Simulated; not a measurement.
Ge: single-point calculation

System: Ge (slab, 8 atoms in the cell).
Method: DFT, PBEsol, plane waves, PAW, no spin polarisation.

The structure derives from a Materials Project entry. Figures and captions count atoms from 1; the log counts them from 0 in places.

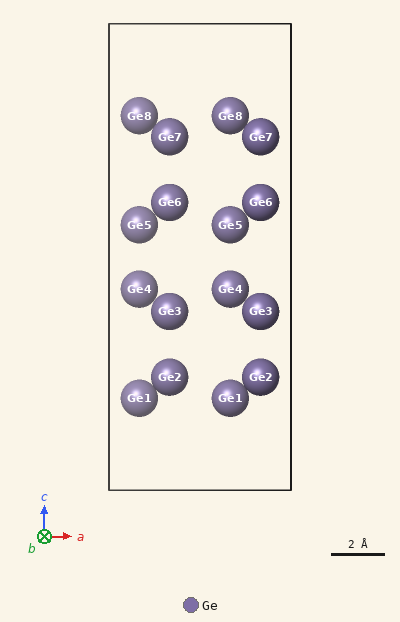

Fig. 1: The input geometry (spheres-only view of the 2 × 1 repeat of the cell, with the vacuum cut short, along the b axis; atoms are numbered from 1 in the order of the input).

### Input
```yaml
crystal:
  lattice:
    - [3.9969678635, 0.0, 0.0]
    - [-1.9984839317, 3.4614757079, 0.0]
    - [0.0, 0.0, 25.7245268633]
  atoms:
    - { symbol: Ge, position: [0.3333333333, 0.6666666667, 0.2910191001] }
    - { symbol: Ge, position: [0.6666666667, 0.3333333333, 0.3222359049] }
    - { symbol: Ge, position: [0.6666666667, 0.3333333333, 0.4193829085] }
    - { symbol: Ge, position: [0.3333333333, 0.6666666667, 0.452392674] }
    - { symbol: Ge, position: [0.3333333333, 0.6666666667, 0.5476073284] }
    - { symbol: Ge, position: [0.6666666667, 0.3333333333, 0.5806170941] }
    - { symbol: Ge, position: [0.6666666667, 0.3333333333, 0.6777640924] }
    - { symbol: Ge, position: [0.3333333333, 0.6666666667, 0.7089808976] }
kpoints:
  mp_grid: { grid: [9, 9, 1] }
hamiltonian:
  xc: pbesol
scf:
  occupations: { method: gaussian, width: 0.1 }
output:
  forces: true
  eigenvalues: true
efield:
  axis: 3
  dipole_correction: true
  ramp_width: 0.04
accuracy: high
```

Hardware: 1 thread of Intel Xeon @ 2.50GHz (Skylake/Cascade Lake), 189 GiB of memory available, shared host.

Run as:
```bash
dft run input.yaml --threads 1 --pin off --max-ram 2560MiB --backend cpu --events-out ev --progress --plain --runs-dir out
```

### What the program printed
```
Engine: dft, x86_64-unknown-linux-gnu
Pseudopotentials: kind: paw
Pseudopotential: Ge, paw, valence charge 14, recommended cutoff 420 eV (normal), Ge.paw
Functional definition: PBEsol
  exchange = pbesol_x
  correlation = pbesol_c
Crystal: 8 atoms, lattice volume = 355.909 Å³
Basis set: ecut = 420 eV, 7033 PW (Γ), exchange–correlation on 64×64×400 points (8 copies of the dense FFT grid, shifted against one another)
Bands: 68, of which v1, the nominal top of the filled ones, is band 56 counted from 1 (55 counted from 0)
Symmetry: 6 space group operations
k-points: 12 of 81 (time reversal used)
Non-local potential: Ge, projectors of the file, l = 0: 2, l = 1: 2, l = 2: 3, l = 3: 1
PAW form: soft (Blöchl's): semilocal exchange-correlation on the pseudo side does not see the compensation charge
PAW frozen core: Ge, regenerated for the run's functional, and the local potential with it (the file was generated under x = pbe(κ = 0.804, μ = 0.2195149727645171), c = pbe(β = 0.06672455060314922))
PAW one-centre angular grid: Ge, 590 points (default); XC on 64 Gauss nodes
Initial density: superposition of atomic densities (neutral atoms: chi_scale 0, normalization atom), corrected by the library's trained network
Initial wavefunctions: pseudopotential atomic-orbital guess
Functional: x = pbesol(κ = 0.804, μ = 0.12345679012345678), c = pbesol(β = 0.046)
SCF iter   1: F=—  HF=-34025.719042 eV  |F-HF|=—  |Δ(HF+E_count)|=         —  Δρ=2.81e-3  dr2=4.86e-2  ethr=1.77e-3  p=-0.000 e·Å  D=-2.41e-9 V/Å  ΔV_dip=0.00 eV  dr2_dipole=1.47e-6  V_vac-E_F(+/−)=4.81/4.81 eV  ⟨swp⟩=6.2  Hψ=2985  notcnv=0  defer=16
efield: sawtooth ramp at fractional position 0.9800 (placed from the atoms, in the widest stretch of the axis that holds none; the zero of the levels goes with the place), width 0.0400; the density the first Hamiltonian is built on has a dipole p = -0.000 e·Å; the dipole correction subtracts the counter field D = -2.41e-9 V/Å, which shifts the + side's vacuum level by +0.00 eV against the − side's; the planar-averaged density in the ramp window peaks in size at 5.1e-5 e/Å³
preconditioner: auto → LDOS  [metal: Δε(μ)=0.025 eV  Ē_g=22.196 eV  σ=0.100 eV  W_gap=0.14  n_scr=84 (ndim 8)  ℏωp=20.8 eV  f_vac=0.468  D(μ)=6.29/eV (n_scr^D=14)  β→1.0]
SCF iter   2: F=—  HF=-34025.706761 eV  |F-HF|=—  |Δ(HF+E_count)|=   1.23e-2  Δρ=1.11e-3  dr2=6.65e-3  ethr=4.34e-5  p=-0.000 e·Å  D=-3.10e-6 V/Å  ΔV_dip=0.00 eV  dr2_dipole=1.53e-6  V_vac-E_F(+/−)=4.75/4.75 eV  ⟨swp⟩=2.0  Hψ=1655  notcnv=0  defer=45
SCF iter   3: F=—  HF=-34025.706374 eV  |F-HF|=—  |Δ(HF+E_count)|=   3.87e-4  Δρ=6.00e-4  dr2=2.50e-3  ethr=5.94e-6  p=0.000 e·Å  D=9.46e-7 V/Å  ΔV_dip=-0.00 eV  dr2_dipole=7.31e-8  V_vac-E_F(+/−)=4.73/4.73 eV  ⟨swp⟩=2.0  Hψ=1427  notcnv=0  defer=45
SCF iter   4: F=—  HF=-34025.705536 eV  |F-HF|=—  |Δ(HF+E_count)|=   8.39e-4  Δρ=1.63e-4  dr2=1.71e-4  ethr=2.23e-6  p=0.000 e·Å  D=2.20e-6 V/Å  ΔV_dip=-0.00 eV  dr2_dipole=1.41e-8  V_vac-E_F(+/−)=4.72/4.72 eV  ⟨swp⟩=2.0  Hψ=1423  notcnv=0  defer=45
SCF iter   5: F=—  HF=-34025.705496 eV  |F-HF|=—  |Δ(HF+E_count)|=   3.93e-5  Δρ=5.61e-5  dr2=3.84e-5  ethr=1.52e-7  p=0.000 e·Å  D=1.55e-6 V/Å  ΔV_dip=-0.00 eV  dr2_dipole=7.27e-10  V_vac-E_F(+/−)=4.71/4.71 eV  ⟨swp⟩=2.0  Hψ=1426  notcnv=0  defer=45
SCF iter   6: F=—  HF=-34025.705522 eV  |F-HF|=—  |Δ(HF+E_count)|=   2.61e-5  Δρ=1.48e-5  dr2=3.18e-6  ethr=3.43e-8  p=0.000 e·Å  D=8.33e-7 V/Å  ΔV_dip=-0.00 eV  dr2_dipole=7.41e-12  V_vac-E_F(+/−)=4.71/4.71 eV  ⟨swp⟩=2.0  Hψ=1062  notcnv=0  defer=45
SCF iter   7: F=—  HF=-34025.705523 eV  |F-HF|=—  |Δ(HF+E_count)|=   7.41e-7  Δρ=7.80e-6  dr2=5.56e-7  ethr=2.84e-9  p=0.000 e·Å  D=2.68e-7 V/Å  ΔV_dip=-0.00 eV  dr2_dipole=4.96e-11  V_vac-E_F(+/−)=4.70/4.70 eV  ⟨swp⟩=2.0  Hψ=1429  notcnv=0  defer=45
SCF iter   8: F=—  HF=-34025.705523 eV  |F-HF|=—  |Δ(HF+E_count)|=   1.27e-7  Δρ=2.76e-6  dr2=1.54e-7  ethr=8.93e-11  p=0.000 e·Å  D=1.32e-7 V/Å  ΔV_dip=-0.00 eV  dr2_dipole=8.37e-11  V_vac-E_F(+/−)=4.70/4.70 eV  ⟨swp⟩=12.0  Hψ=3810  notcnv=0
SCF iter   9: F=-34025.705523 eV  HF=-34025.705523 eV  |F-HF|=1.08e-8  |Δ(HF+E_count)|=   8.47e-9  Δρ=9.66e-7  dr2=2.12e-8  ethr=8.93e-11  p=0.000 e·Å  D=2.40e-8 V/Å  ΔV_dip=-0.00 eV  dr2_dipole=3.53e-12  V_vac-E_F(+/−)=4.70/4.70 eV  ⟨swp⟩=5.7  Hψ=2528  notcnv=0
SCF 1 converged in 9 iterations: F = -34025.705523 eV  dr2 = 2.12e-8
  greatest PAW one-centre occupation: 0.998 electrons in one spin orbital (limit 2), on the Ge atom at site 0 (counted from 0), in its partial waves of l = 2
```

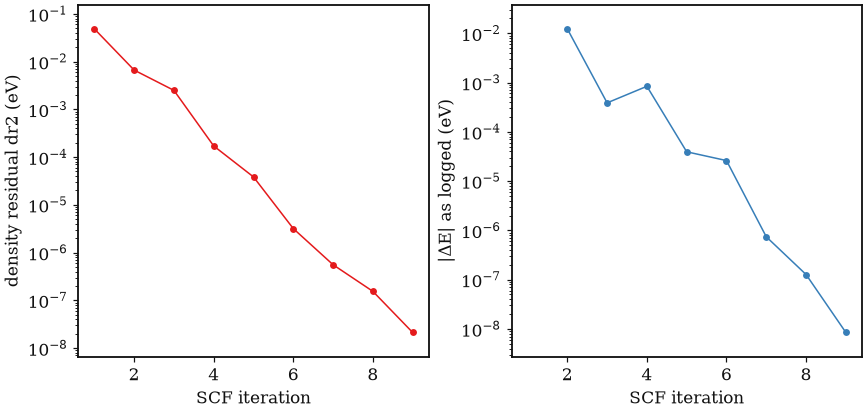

Fig. 2: Convergence of the self-consistent field: density residual dr2 and size of the energy change against the SCF iteration. The residual falls at every step.

```
SCF converged after 9 iterations
Free energy (F): -34025.705523 eV
Harris-Foulkes:  -34025.705523 eV  (|F-HF|=1.08e-8)
Internal energy: -34025.673339 eV  (E = F + TS)
E sigma→0 (E₀):  -34025.689431 eV
Entropy (-TS):   -0.032184 eV (-4.023 meV/atom)
Fermi energy:    1.795417 eV
Dipole field:    D = 0.000002 V/Å  (p = 0.000004 e·Å, saw-weighted, corrected)
Work function:   Φ+ = 4.7014 eV   Φ− = 4.7014 eV
Levels:          The Fermi level and band energies are counted from a zero that moves with the ramp; work functions are not
--- Per-component energies (eV) ---
  E_band       = -1908.767226
  E_kinetic    = 888.934889
  E_local      = -106175.198409  (includes V_loc(G=0)·N_el)
  E_nonlocal   = 3355.918936
  E_hartree    = 51516.063127
  E_xc         = -597.621730
  E_vxc        = -514.746194  (∫ρ·V_xc dr)
  E_paw        = -15827.123843  (= ΣΔE_a)
  E_vpaw       = -2495.753603  (= ΣTr[D̂ρ^β])
  E_aug_tail   = 0.002613  (compensation charges beyond the density's cutoff)
  E_efield     = 0.000000  (sawtooth field / dipole correction)
  E_vefield    = 0.000000  (∫n·V_field dr)
  E_ewald      = 32806.007589
  E_core_change = 7.343490  (= ΣΔE_core)
  E_smearing   = -0.032184  (= −TS)
  E_closure    = 0.000000  (closes the sum)
  Σ components = -34025.705523   (vs F -34025.705523, Δ=0.00e0)
--- Forces (eV/Å), atoms counted from 1 ---
  atom   1  Ge     0.00000000     0.00000000     0.01924491
  atom   2  Ge     0.00000000    -0.00000000    -0.01789101
  atom   3  Ge     0.00000000    -0.00000000     0.00866601
  atom   4  Ge     0.00000000     0.00000000    -0.01800273
  atom   5  Ge     0.00000000     0.00000000     0.01800255
  atom   6  Ge     0.00000000     0.00000000    -0.00866625
  atom   7  Ge     0.00000000    -0.00000000     0.01789178
  atom   8  Ge    -0.00000000     0.00000000    -0.01924575
  max |Σ_I F_I| component: 4.78e-7 eV/Å
--- Band table (eV; the first three rows and the last of 12) ---
  k-point 0: bands = ["-22.8510", "-22.8510", "-22.8335", "-22.8335", "-22.8118", "-22.7834", "-22.7834", "-22.7682", "-22.7672", "-22.7588", "-22.7588", "-22.6137", "-22.6137", "-22.5893", "-22.5893", "-22.5823", "-22.5785", "-22.5785", "-22.5445", "-22.5445", "-22.5122", "-22.5122", "-22.5117", "-22.5117", "-22.4505", "-22.4505", "-22.4505", "-22.4505", "-22.4276", "-22.4274", "-22.3183", "-22.3183", "-22.2378", "-22.2378", "-22.2378", "-22.2378", "-22.2080", "-22.2080", "-22.2080", "-22.2080", "-10.5090", "-9.9579", "-9.3214", "-8.8034", "-4.8558", "-3.2445", "-1.4029", "0.7461", "0.7866", "0.7866", "1.2551", "1.2551", "1.7596", "1.7596", "2.1217", "2.1217", "2.1376", "2.6134", "2.7718", "3.1518", "3.5071", "4.6500", "4.6500", "5.3640", "5.3640", "5.7775", "6.0329", "6.0329"]
  k-point 1: bands = ["-22.8565", "-22.8532", "-22.8362", "-22.8341", "-22.8127", "-22.7773", "-22.7772", "-22.7706", "-22.7610", "-22.7524", "-22.7498", "-22.6234", "-22.6231", "-22.6053", "-22.5943", "-22.5770", "-22.5746", "-22.5714", "-22.5427", "-22.5420", "-22.5148", "-22.5141", "-22.5133", "-22.5121", "-22.4498", "-22.4497", "-22.4451", "-22.4451", "-22.4254", "-22.4251", "-22.3156", "-22.3155", "-22.2470", "-22.2470", "-22.2461", "-22.2461", "-22.2038", "-22.2038", "-22.2001", "-22.2001", "-10.3754", "-9.8240", "-9.1863", "-8.6651", "-4.8498", "-3.2881", "-1.5927", "-0.4362", "-0.1120", "0.1312", "0.5056", "0.7236", "0.9787", "1.4870", "1.7928", "1.8477", "2.5618", "3.1864", "3.6173", "4.0736", "4.3397", "4.7199", "5.0620", "5.1648", "5.8285", "5.9122", "5.9424", "6.2732"]
  k-point 2: bands = ["-22.8634", "-22.8567", "-22.8411", "-22.8330", "-22.8186", "-22.7742", "-22.7695", "-22.7628", "-22.7380", "-22.7373", "-22.7367", "-22.6422", "-22.6415", "-22.6238", "-22.6052", "-22.5790", "-22.5737", "-22.5602", "-22.5393", "-22.5377", "-22.5194", "-22.5179", "-22.5131", "-22.5103", "-22.4510", "-22.4506", "-22.4336", "-22.4336", "-22.4225", "-22.4220", "-22.3063", "-22.3063", "-22.2621", "-22.2621", "-22.2588", "-22.2587", "-22.2011", "-22.2011", "-22.1880", "-22.1880", "-9.9825", "-9.4307", "-8.7898", "-8.2562", "-4.9881", "-3.6853", "-2.5219", "-1.7464", "-1.7230", "-0.9868", "-0.0384", "0.1160", "0.4394", "0.9506", "1.3099", "1.8937", "1.9316", "3.3365", "3.4251", "4.1204", "4.4702", "5.3290", "5.7382", "5.8261", "6.5679", "6.5884", "6.7210", "6.7964"]
  k-point 11: bands = ["-22.8741", "-22.8636", "-22.8627", "-22.8343", "-22.8100", "-22.7730", "-22.7218", "-22.7109", "-22.6990", "-22.6988", "-22.6986", "-22.6818", "-22.6717", "-22.6626", "-22.6585", "-22.6301", "-22.6018", "-22.5441", "-22.5437", "-22.5311", "-22.5210", "-22.5105", "-22.4860", "-22.4843", "-22.4707", "-22.4685", "-22.4153", "-22.4152", "-22.3996", "-22.3996", "-22.2951", "-22.2951", "-22.2770", "-22.2770", "-22.2565", "-22.2565", "-22.2542", "-22.2541", "-22.1496", "-22.1496", "-7.7561", "-7.6131", "-7.4848", "-6.3128", "-6.2069", "-5.8327", "-5.6807", "-5.5602", "-2.7184", "-2.2113", "-1.6536", "-1.2358", "-0.9080", "-0.8766", "-0.1464", "1.5087", "1.9636", "3.9965", "4.0438", "4.9790", "5.4224", "5.5601", "7.0015", "7.3217", "7.4615", "7.8865", "8.5036", "8.5055"]
```

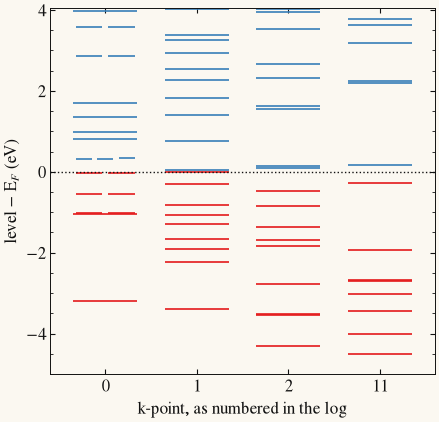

Fig. 3: Kohn–Sham levels near the Fermi level (dotted) at the few k-points that the log prints; levels within 0.02 eV of each other stand side by side. The system is metallic on the full mesh.

### Key numbers

| quantity | value |
| --- | --- |
| outcome | converged |
| electrons treated | 112 |
| free energy | −34025.7055 eV |
| Fermi energy | 1.795 eV |
| gap on the k-point mesh | none (metallic) |
| largest force (length of the vector) | 0.019 eV/Å |
| wall time | 49 s |
| peak memory | 0.64 GiB |

### Remarks

Settings chosen away from the usual ones: accuracy set to high; basis.ecutwfc removed.
